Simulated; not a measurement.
# RuH (doublet): inputs that go wrong

3 inputs are run for RuH (doublet) as typed; the log has to tell whether the result can be used and what must change.

The runs use an electronic-structure code, Gaussian basis; the settings change from run to run.

20 further runs of the same task are left out: 1 for a known fault of the program, 7 that didn't finish, 12 set aside as unsound or not needed.

### 1 The system

The geometry is a PBE0/def2-TZVP stationary point (not a proven minimum) of the parent state, kept for this charge and spin. No spin-orbit coupling is included. Elements past krypton take def2 core potentials.

2 atoms, charge 0, spin multiplicity 2.

Atoms are counted from 1 here; the program's logs count them from 0.

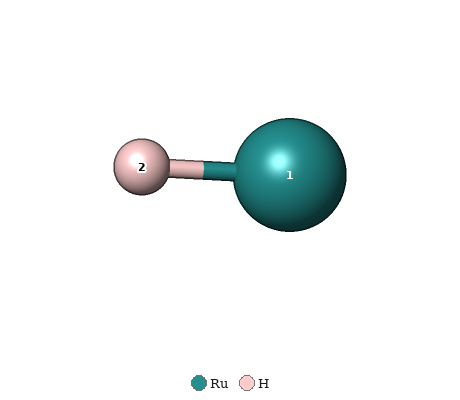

The geometry (ruthenium teal, hydrogen pink); atoms are numbered from 1 in the order of the file.

### 2 Attempt 1

File in.yaml:

```yaml
crystal:
  periodic: [false, false, false]
  atoms:
    - {symbol: Ru, position_ang: [0.000000, 0.000000, 0.000000]}
    - {symbol: H, position_ang: [0.000000, 0.000000, 1.589200]}
basis:
  gaussian: {orbitals: def2-mTZVP, point_charges: [{charge: -0.50, position_ang: [2.652, -0.277, -0.709]}]}
magnetization: {spin_polarized: false, initial_magnetization: 1}
hamiltonian: {xc: pbe}
correlation: {method: fic_mrcisd_q, electrons: valence, active_space: {window: {electrons: 3, orbitals: 3}}}
```

Run with:

```bash
dft run in.yaml --threads 1 --pin off --events-out ev --progress --plain --max-ram 2393MiB
```

Output:

```text
Error: invalid value for `correlation.active_space`: it starts from restricted Hartree–Fock orbitals; set hamiltonian.xc: hf without magnetization.spin_polarized
```

Wall time 0.03 s (1 thread of Arm Neoverse V2, shared host).

Diagnosis: The run was refused. An active space is asked on a functional's orbitals. To mend it, start from Hartree-Fock.

### 3 Attempt 2

File in.yaml:

```yaml
crystal:
  periodic: [false, false, false]
  atoms:
    - {symbol: Ru, position_ang: [0.000000, 0.000000, 0.000000]}
    - {symbol: H, position_ang: [0.000000, 0.000000, 1.589200]}
basis:
  gaussian: {orbitals: def2-mTZVP}
magnetization: {spin_polarized: false, initial_magnetization: 1}
correlation: {method: sc_nevpt2, electrons: outside_noble_gas, active_space: {window: {electrons: 3, orbitals: 3}, states: [{multiplicity: 2, weights: [1, 1]}], root: 2}}
accuracy: high
```

Launched as before.

Output:

```text
Error: the active space averages no state 2, counted from zero
```

Wall time 0.03 s (1 thread of Arm Neoverse V2, shared host).

**Diagnosis.** The run was refused. The root asked for lies beyond the states averaged. To mend it, average more states or name a lower root.

### 4 Attempt 3

File in.yaml:

```yaml
crystal:
  periodic: [false, false, false]
  atoms:
    - {symbol: Ru, position_ang: [0.000000, 0.000000, 0.000000]}
    - {symbol: H, position_ang: [0.000000, 0.000000, 1.589200]}
basis:
  gaussian: {orbitals: def2-TZVPP}
magnetization: {spin_polarized: false, initial_magnetization: 1}
correlation: {method: ccsdtq, electrons: all}
scf: {lower_state_search: full}
output: {forces: true}
```

Launched as before.

Output:

```text
Functional definition: HF
  name "HF"
  cite "Fock, Z. Phys. 61, 126 (1930) doi:10.1007/BF01340294"
  parent pbe
  exchange = exact_x
  correlation = 0
821 factors; integrals over basis functions are off by at most 2.3e-7 eV
mean field evaluation 1: about -2571.9478 eV, gradient 3.3e1 eV
mean field evaluation 2: about -2571.9475 eV, gradient 3.3e1 eV
mean field evaluation 4: about -2573.8750 eV, gradient 1.0e1 eV
mean field evaluation 8: about -2574.1898 eV, gradient 2.5e-1 eV
mean field evaluation 16: about -2571.3136 eV, gradient 4.4e0 eV
mean field evaluation 32: about -2573.2629 eV, gradient 5.5e-3 eV
mean field evaluation 64: about -2573.7190 eV, gradient 3.6e-2 eV
mean field evaluation 96: about -2573.2693 eV, gradient 7.5e-1 eV
mean field evaluation 128: about -2573.7189 eV, gradient 1.3e-1 eV
mean field evaluation 160: about -2573.7575 eV, gradient 8.4e0 eV
mean field evaluation 192: about -2571.6547 eV, gradient 5.8e0 eV
mean field evaluation 224: about -2573.5165 eV, gradient 5.8e0 eV
mean field evaluation 256: about -2572.3837 eV, gradient 7.0e-1 eV
mean field evaluation 288: about -2570.3435 eV, gradient 2.4e1 eV
mean field evaluation 320: about -2572.3874 eV, gradient 1.2e-1 eV
mean field evaluation 352: about -2569.5648 eV, gradient 4.2e1 eV
mean field evaluation 384: about -2573.3997 eV, gradient 1.6e0 eV
mean field evaluation 416: about -2574.1757 eV, gradient 2.7e0 eV
mean field evaluation 448: about -2567.3612 eV, gradient 2.5e0 eV
mean field evaluation 480: about -2566.3997 eV, gradient 4.2e0 eV
mean field evaluation 512: about -2569.9492 eV, gradient 3.9e0 eV
mean field evaluation 544: about -2570.5309 eV, gradient 1.6e1 eV
mean field evaluation 576: about -2574.1903 eV, gradient 4.7e-3 eV
mean field evaluation 608: about -2573.5624 eV, gradient 5.3e-1 eV
mean field evaluation 640: about -2573.3938 eV, gradient 6.1e0 eV
mean field evaluation 672: about -2570.3801 eV, gradient 1.6e-4 eV
mean field evaluation 704: about -2573.5899 eV, gradient 2.4e-2 eV
mean field evaluation 736: about -2573.2628 eV, gradient 5.1e-2 eV
mean field evaluation 768: about -2573.5900 eV, gradient 7.7e-4 eV
mean field evaluation 800: about -2573.7190 eV, gradient 1.5e-3 eV
mean field evaluation 832: about -2572.8599 eV, gradient 5.5e-3 eV
mean field evaluation 864: about -2573.3393 eV, gradient 4.7e-3 eV
mean field evaluation 896: about -2572.5167 eV, gradient 2.1e-2 eV
mean field evaluation 928: about -2572.3867 eV, gradient 2.5e-2 eV
mean field evaluation 960: about -2573.5340 eV, gradient 4.6e-1 eV
mean field evaluation 992: about -2573.3992 eV, gradient 6.1e0 eV
mean field evaluation 1024: about -2573.5834 eV, gradient 1.6e0 eV
mean field evaluation 1056: about -2571.6251 eV, gradient 6.8e0 eV
mean field evaluation 1088: about -2570.3801 eV, gradient 3.4e-3 eV
mean field evaluation 1120: about -2573.7190 eV, gradient 1.1e-6 eV
mean field evaluation 1152: about -2571.7868 eV, gradient 2.9e0 eV
mean field evaluation 1184: about -2572.5162 eV, gradient 1.5e-1 eV
mean field evaluation 1216: about -2568.9591 eV, gradient 3.0e1 eV
mean field evaluation 1248: about -2574.1903 eV, gradient 3.9e-3 eV
mean field evaluation 1280: about -2573.2630 eV, gradient 2.3e-2 eV
mean field evaluation 1312: about -2570.0533 eV, gradient 2.2e1 eV
mean field evaluation 1344: about -2573.5891 eV, gradient 1.0e-1 eV
mean field evaluation 1376: about -2572.3867 eV, gradient 2.1e-2 eV
mean field evaluation 1408: about -2570.3989 eV, gradient 3.9e-1 eV
mean field evaluation 1440: about -2570.0452 eV, gradient 8.2e-2 eV
mean field evaluation 1472: about -2573.2514 eV, gradient 6.2e-1 eV
mean field evaluation 1504: about -2572.5142 eV, gradient 2.9e-1 eV
mean field evaluation 1536: about -2573.8147 eV, gradient 1.3e0 eV
mean field evaluation 1568: about -2573.3393 eV, gradient 4.0e-4 eV
mean field evaluation 1600: about -2574.1893 eV, gradient 1.5e-1 eV
mean field evaluation 1632: about -2573.4412 eV, gradient 1.6e0 eV
mean field evaluation 1664: about -2569.7467 eV, gradient 2.5e1 eV
mean field evaluation 1696: about -2570.8308 eV, gradient 7.1e0 eV
mean field evaluation 1728: about -2573.5344 eV, gradient 5.8e0 eV
mean field evaluation 1760: about -2574.1903 eV, gradient 4.4e-3 eV
mean field evaluation 1792: about -2574.1903 eV, gradient 1.3e-2 eV
mean field evaluation 1824: about -2573.3917 eV, gradient 1.2e0 eV
mean field evaluation 1856: about -2573.5900 eV, gradient 2.3e-4 eV
mean field evaluation 1888: about -2573.5735 eV, gradient 9.4e-2 eV
mean field evaluation 1920: about -2573.5900 eV, gradient 1.9e-4 eV
mean field evaluation 1952: about -2572.3948 eV, gradient 1.8e1 eV
mean field evaluation 1984: about -2572.8702 eV, gradient 1.4e1 eV
mean field evaluation 2016: about -2572.6272 eV, gradient 1.2e1 eV
mean field evaluation 2048: about -2573.3393 eV, gradient 2.2e-6 eV
mean field -2574.19033453 eV, -94.5997499450 hartree, gradient 2.4e-6 eV, S^2 0.750000; 32 other end points of the search recorded, 0 dependent functions left out
mean field evaluation 2080: about -2574.6425 eV, gradient 2.2e0 eV
mean field evaluation 2112: about -2574.2851 eV, gradient 5.4e-2 eV
mean field evaluation 2144: about -2573.1610 eV, gradient 1.8e1 eV
mean field evaluation 2176: about -2574.9776 eV, gradient 2.0e0 eV
mean field evaluation 2208: about -2575.0002 eV, gradient 1.7e-1 eV
mean field evaluation 2240: about -2574.9663 eV, gradient 7.2e-1 eV
mean field evaluation 2272: about -2574.8470 eV, gradient 4.0e-1 eV
mean field evaluation 2304: about -2574.4609 eV, gradient 1.2e0 eV
mean field evaluation 2336: about -2574.6458 eV, gradient 2.5e0 eV
mean field evaluation 2368: about -2574.9810 eV, gradient 1.6e-1 eV
mean field evaluation 2400: about -2574.8252 eV, gradient 3.1e-4 eV
mean field evaluation 2432: about -2574.9977 eV, gradient 7.2e-2 eV
mean field evaluation 2464: about -2573.1375 eV, gradient 4.9e0 eV
mean field evaluation 2496: about -2573.6177 eV, gradient 1.9e0 eV
mean field evaluation 2528: about -2574.4165 eV, gradient 7.0e-1 eV
mean field evaluation 2560: about -2574.9291 eV, gradient 4.5e0 eV
mean field evaluation 2592: about -2574.8229 eV, gradient 2.7e-1 eV
mean field evaluation 2624: about -2574.9232 eV, gradient 5.5e-1 eV
mean field evaluation 2656: about -2574.9976 eV, gradient 6.2e-2 eV
determinant -2574.19033453 eV, -94.5997499450 hartree, with singles and doubles -2589.05709650 eV, -95.1460933704 hartree
determinant -2573.71902397 eV, -94.5824296013 hartree, with singles and doubles -2588.57720302 eV, -95.1284576102 hartree
determinant -2573.58995110 eV, -94.5776862609 hartree, with singles and doubles -2588.48284626 eV, -95.1249900635 hartree
determinant -2573.33931898 eV, -94.5684757004 hartree, with singles and doubles -2588.10859176 eV, -95.1112364643 hartree
determinant -2573.26287838 eV, -94.5656665602 hartree, with singles and doubles -2588.18048332 eV, -95.1138784302 hartree
determinant -2572.85992277 eV, -94.5508582147 hartree, with singles and doubles -2587.71595880 eV, -95.0968074691 hartree
determinant -2572.51673580 eV, -94.5382463262 hartree, with singles and doubles -2587.32694577 eV, -95.0825115037 hartree
determinant -2572.38670098 eV, -94.5334676346 hartree, with singles and doubles -2587.64975419 eV, -95.0943744943 hartree
determinant -2571.24013849 eV, -94.4913322405 hartree, with singles and doubles -2585.74045167 eV, -95.0242089212 hartree
determinant -2574.19033453 eV, -94.5997499450 hartree, with singles and doubles -2589.06531778 eV, -95.1463954970 hartree
determinant -2573.71902397 eV, -94.5824296013 hartree, with singles and doubles -2588.58765479 eV, -95.1288417060 hartree
mean field evaluation 2688: about -2574.1898 eV, gradient 4.5e-2 eV
unrestricted determinant -2575.00044200 eV, -94.6295208457 hartree, S^2 1.7438
reference -2574.19033453 eV, -94.5997499450 hartree; 9, 8 occupied and 61, 62 virtual orbitals, 821 factors
```

It took 99 s on 1 thread of Arm Neoverse V2, shared host.

**Diagnosis.** The run was cut at its time limit. The job is too large for the time given. Cure: a smaller basis or space, or a lower level; a longer limit helps only where the log shows it near its end.

### 5 Summary

```
attempt                      level                  ended                                                cause    time
      1   MRCISD+Q(3,3)/def2-mTZVP                refused  an active space is asked on a functional's orbitals  0.03 s
      2     NEVPT2(3,3)/def2-mTZVP                refused   the root asked for lies beyond the states averaged  0.03 s
      3  CCSDTQ on ROHF/def2-TZVPP  cut at its time limit              the job is too large for the time given    99 s
```

2 refused, 1 cut at its time limit.
